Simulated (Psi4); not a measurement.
# CH2S (methanethial) at TPSS/def2-TZVPP

Aim: the vertical singlet–triplet gap of CH2S (methanethial) at TPSS/def2-TZVPP, from 2 runs. 

The results are computed with Psi4 1.11.

2 further runs of the same task are left out: 2 set aside as unsound or not needed.

**Measured values to compare with.**

NIST CCCBDB quotes, for the gas: dipole moment 1.65 D.

The results are compared with them further down.

**1. The molecule**

The species is CH2S (4 atoms), meant as a singlet with charge 0. As SMILES, `C=S`. The shape is that of a PBE0-D4/def2-TZVP optimisation.

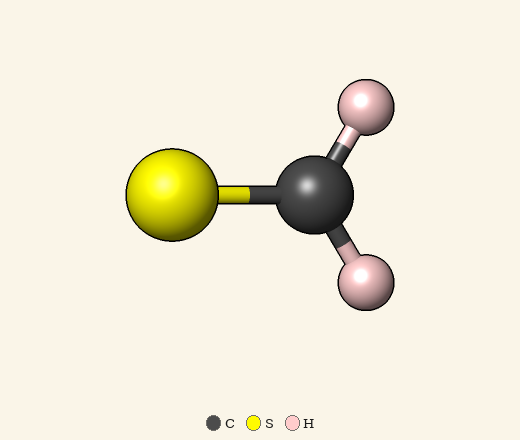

The structure, seen from a chosen angle (carbon dark grey, sulfur yellow, hydrogen pink).

**2. Energy and forces at TPSS/def2-TZVPP**

File input.dat:

```
memory 2200 mb

molecule mol {
  0 1
  C
  S 1 1.599279
  H 1 1.090413 2 122.18204
  H 1 1.090405 3 115.63508 2 -179.99877
  units angstrom
  symmetry c1
  no_reorient
  no_com
}

set globals {
  basis def2-TZVPP
  puream true
  e_convergence 1e-09
  d_convergence 1e-08
  scf_type pk
  dft_radial_points 99
  dft_spherical_points 590
}

e = gradient("tpss")
print_variables()
```

Launch:

```sh
$ psi4 -i input.dat -o output.dat -n 1
```

output.dat:

```text
[...]
  Running in c1 symmetry.
[...]
  Nuclear repulsion =   45.028293784672748
[...]
  Multiplicity = 1
[...]
  Nalpha       = 12
  Nbeta        = 12
[...]
    Number of basis functions: 101
[...]
   @RKS iter   1:  -437.21841599886898   -2.35001e-02   7.92683e-03 DIIS/ADIIS
[...]
   @RKS iter  10:  -437.52230212518077   -1.88720e-11   4.70244e-09 DIIS
[...]
    Orbital Energies [Eh]
    ---------------------
    Doubly Occupied:
       1A    -88.353465     2A    -10.057707     3A     -7.734878
       4A     -5.715551     5A     -5.712873     6A     -5.703882
       7A     -0.745988     8A     -0.558248     9A     -0.427480
      10A     -0.362574    11A     -0.299054    12A     -0.204229
[...]
  @RKS Final Energy:  -437.52230212518077
   => Energetics <=
    Nuclear Repulsion Energy =             45.0282937846727478
    One-Electron Energy =                -691.6316721097407481
    Two-Electron Energy =                 240.9379450490941110
    DFT Exchange-Correlation Energy =     -31.8568688492069043
    Empirical Dispersion Energy =           0.0000000000000000
    VV10 Nonlocal Energy =                  0.0000000000000000
    Total Energy =                       -437.5223021251807722
[...]
 Multipole Moments:
 ------------------------------------------------------------------------------------
     Multipole            Electronic (a.u.)      Nuclear  (a.u.)        Total (a.u.)
 ------------------------------------------------------------------------------------
 L = 1.  Multiply by 2.5417464519 to convert [e a0] to [Debye]
 Dipole X            :         -0.0000132            0.0000189            0.0000057
 Dipole Y            :         -0.0000132            0.0000137            0.0000005
 Dipole Z            :          2.4432538           -3.1123324           -0.6690786
 Magnitude           :                                                    0.6690786
[...]
  -Total Gradient:
     Atom            X                  Y                   Z
    ------   -----------------  -----------------  -----------------
       1       -0.000001622057    -0.000005197326     0.008587067935
       2        0.000000444806     0.000000601729    -0.011274890219
       3        0.000000598998    -0.000923194184     0.001341449488
       4        0.000000577791     0.000927789656     0.001343330086
[...]
```

It took 86 s on 1 thread of Intel Xeon at 2.50GHz (Skylake/Cascade Lake), shared host; peak memory 1.1 GiB.

**3. The triplet: the energy at UTPSS/def2-TZVPP**

File ch2s.xyz:

```xyz
4
CH2S
C     -0.096100    -0.033540    -0.040190
S      1.308390     0.456540     0.547110
H     -0.972060    -0.177290     0.593080
H     -0.240220    -0.245710    -1.100000
```

File ch2s.py:

```python
import psi4

psi4.set_memory(2200000000)
psi4.set_num_threads(1)
psi4.core.set_output_file('ch2s.out', False)

with open('ch2s.xyz') as f:
    atoms = ''.join(f.readlines()[2:])
geom = psi4.geometry('0 3\n' + atoms + 'symmetry c1\nno_reorient\nno_com')

options = {'basis': 'def2-TZVPP', 'reference': 'uks', 'puream': True, 'e_convergence': 1e-09, 'd_convergence': 1e-08, 'scf_type': 'pk', 'dft_radial_points': 99, 'dft_spherical_points': 590, 'maxiter': 100}
psi4.set_options(options)

e, wfn = psi4.energy('tpss', return_wfn=True)
psi4.oeprop(wfn, 'WIBERG_LOWDIN_INDICES', 'QUADRUPOLE', 'LOWDIN_CHARGES', title='TPSS')
print(f'total energy {e:.8f} hartree = {e * 27.211386:.5f} eV')
for k, v in sorted(psi4.core.scalar_variables().items()):
    print(f'{k:45s} {v:18.10f}')
```

Launch:

```sh
$ python ch2s.py
```

ch2s.out:

```text
[...]
  Running in c1 symmetry.
[...]
  Nuclear repulsion =   45.028301881015267
[...]
  Multiplicity = 3
[...]
  Nalpha       = 13
  Nbeta        = 11
[...]
    Number of basis functions: 101
[...]
   @UKS iter   1:  -437.08232247150102    1.12596e-01   8.76372e-03 DIIS/ADIIS
[...]
   @UKS iter  12:  -437.45761255152280   -2.47269e-11   5.56985e-09 DIIS
[...]
   @S^2 Observed:                2.007115873E+00
[...]
    Orbital Energies [Eh]
    ---------------------
    Alpha Occupied:
       1A    -88.391724     2A    -10.005648     3A     -7.770506
       4A     -5.755429     5A     -5.745676     6A     -5.742632
       7A     -0.762968     8A     -0.566832     9A     -0.425949
      10A     -0.375339    11A     -0.312704    12A     -0.266396
      13A     -0.142191
    Alpha Virtual:
      14A      0.028953    15A      0.080660    16A      0.081915
      17A      0.129400    18A      0.184313    19A      0.201846
      20A      0.217138    21A      0.262289    22A      0.262404
      23A      0.269667    24A      0.288453    25A      0.305746
[...]
  @UKS Final Energy:  -437.45761255152280
   => Energetics <=
    Nuclear Repulsion Energy =             45.0283018810152669
    One-Electron Energy =                -691.3241297508681100
    Two-Electron Energy =                 240.7180214993215372
    DFT Exchange-Correlation Energy =     -31.8798061809915012
    Empirical Dispersion Energy =           0.0000000000000000
    VV10 Nonlocal Energy =                  0.0000000000000000
    Total Energy =                       -437.4576125515228000
[...]
 Multipole Moments:
 ------------------------------------------------------------------------------------
     Multipole            Electronic (a.u.)      Nuclear  (a.u.)        Total (a.u.)
 ------------------------------------------------------------------------------------
 L = 1.  Multiply by 2.5417464519 to convert [e a0] to [Debye]
 Dipole X            :        -36.4032767           36.1794870           -0.2237897
 Dipole Y            :        -12.7022065           12.6241264           -0.0780801
 Dipole Z            :        -15.2221602           15.1285804           -0.0935798
 Magnitude           :                                                    0.2548245
 L = 2.  Multiply by 1.3450342976 to convert [e a0^2] to [Debye ang]
 Quadrupole XX       :       -116.0777020          101.5902516          -14.4874504
 Quadrupole XY       :        -34.6543153           35.0250684            0.3707530
[...]
```

On the terminal:

```text
total energy -437.45761255 hartree = -11903.82795 eV
CURRENT ENERGY                                   -437.4576125515
CURRENT REFERENCE ENERGY                         -437.4576125515
DD SOLVATION ENERGY                                 0.0000000000
DFT FUNCTIONAL TOTAL ENERGY                      -437.4576125515
DFT TOTAL ENERGY                                 -437.4576125515
DFT VV10 ENERGY                                     0.0000000000
DFT XC ENERGY                                     -31.8798061810
GRID ELECTRONS ALPHA                               12.9999999885
GRID ELECTRONS BETA                                11.0000000013
GRID ELECTRONS TOTAL                               23.9999999898
NUCLEAR REPULSION ENERGY                           45.0283018810
ONE-ELECTRON ENERGY                              -691.3241297509
PCM POLARIZATION ENERGY                             0.0000000000
PE ENERGY                                           0.0000000000
SCF ITERATION ENERGY                             -437.4576125515
SCF ITERATIONS                                     12.0000000000
SCF TOTAL ENERGY                                 -437.4576125515
TWO-ELECTRON ENERGY                               240.7180214993
XC GRID RADIAL POINTS                              99.0000000000
XC GRID SPHERICAL POINTS                          590.0000000000
XC GRID TOTAL POINTS                           222164.0000000000
```

Wall time 1.8 min (1 thread of Intel Xeon at 2.50GHz (Skylake/Cascade Lake), shared host); peak memory 1.1 GiB.

**4. Results**

At TPSS/def2-TZVPP:

| quantity | value |
| --- | --- |
| singlet: total energy | -437.52230 Eh |
| singlet: dipole moment | 1.70 D |
| singlet: HOMO energy | -5.56 eV |
| singlet: LUMO energy | -3.38 eV |
| singlet: HOMO–LUMO gap | 2.17 eV |
| singlet: largest force on an atom | 0.580 eV/Å |
| triplet: total energy | -437.45761 Eh |
| triplet: dipole moment | 0.65 D |
| triplet: HOMO energy (highest over α and β) | -3.87 eV |
| triplet: ⟨S²⟩ | 2.007 |
| vertical energy of the triplet above the singlet | 1.760 eV |

**Reading.** At this shape the triplet lies 1.76 eV (41 kcal/mol) above the singlet. The largest force (singlet) is 0.58 eV/Å: the shape isn't a stationary point for this species at this level. At TPSS/def2-TZVPP: The measured dipole moment is 1.65 D (NIST CCCBDB); the computed value is 0.05 D (3 %) too high.
